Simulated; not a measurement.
System: NaLiH2O2 (model structure), space group Amm2.

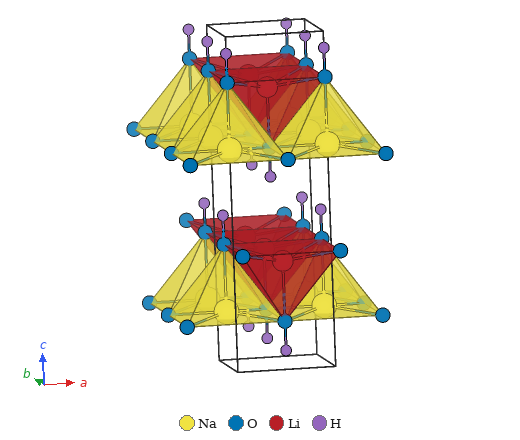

The structure (sodium yellow, oxygen blue, lithium red, hydrogen purple). 1×2×1 conventional cells are drawn. Some periodic images of atoms are drawn too.

Symmetry: Amm2, No. 38, orthorhombic system. The conventional cell has a = 3.272 Å, b = 3.280 Å, c = 11.113 Å, α = 90.00°, β = 90.00°, γ = 90.00°. Nearest to Na lie 5 O at 2.22 to 2.33 Å. Nearest to O lie 1 H at 0.97 Å and 1 Na at 2.22 Å and 4 Li at 2.36 Å. Nearest to O lie 1 H at 0.97 Å and 1 Li at 2.00 Å and 4 Na at 2.33 Å. Nearest to Li lie 5 O at 2.00 to 2.36 Å. Nearest to H lie 1 O at 0.97 Å. Nearest to H lie 1 O at 0.97 Å. 1 of the 2 Na atoms of the cell replaced by Li in the Cmcm structure of NaHO. Farther neighbours and most contacts between anions are not listed.

```xyz
6
Lattice="1.6401 -5.5567 0.0000 1.6401 5.5567 0.0000 0.0000 0.0000 3.2716" Properties=species:S:1:pos:R:3 pbc="T T T"
Na    1.6401    1.8151    2.4537
O     1.6401    4.0336    2.4537
O     1.6401   -3.9598    0.8179
Li    1.6401   -1.9609    0.8179
H     1.6401   -4.9297    0.8179
H     1.6401    5.0017    2.4537
```

Computed with an electronic-structure code: DFT, PBE, plane-wave PAW, default files, scalar-relativistic, static field response by perturbation theory with local fields. Settings: cutoff 420 eV, 8×8×8 k-mesh, fixed occupations, dielectric field_mesh: kpoints, k spacing 0.25 Å⁻¹, paw, geometry relaxed.

Give the ε∞ with local fields at this level of theory.

The orthorhombic system has no axis of order above two, so three different principal values are allowed. The principal values of the ε∞ with local fields are 2.37, 2.39 and 2.48.

ε∞ with local fields:

```
2.37 0.00 0.00
0.00 2.39 0.00
0.00 0.00 2.48
```

Measured cost: 51 s on 2 threads of Intel Xeon 6975P-C (Granite Rapids), shared host (dielectric response, PBE, NaLiH2O2, 6 atoms, k-mesh 8×8×8, cutoff 420 eV).

[Logs are printed without paths, hosts, clocks, repeated set-up lines and the standing remarks that a program may print on its own settings, such as how far it seeks lower states.]

[Hosts, paths, dates, database ids (printed as entryN), source tags and the programs' standing remarks are cut or masked in the printed files.]
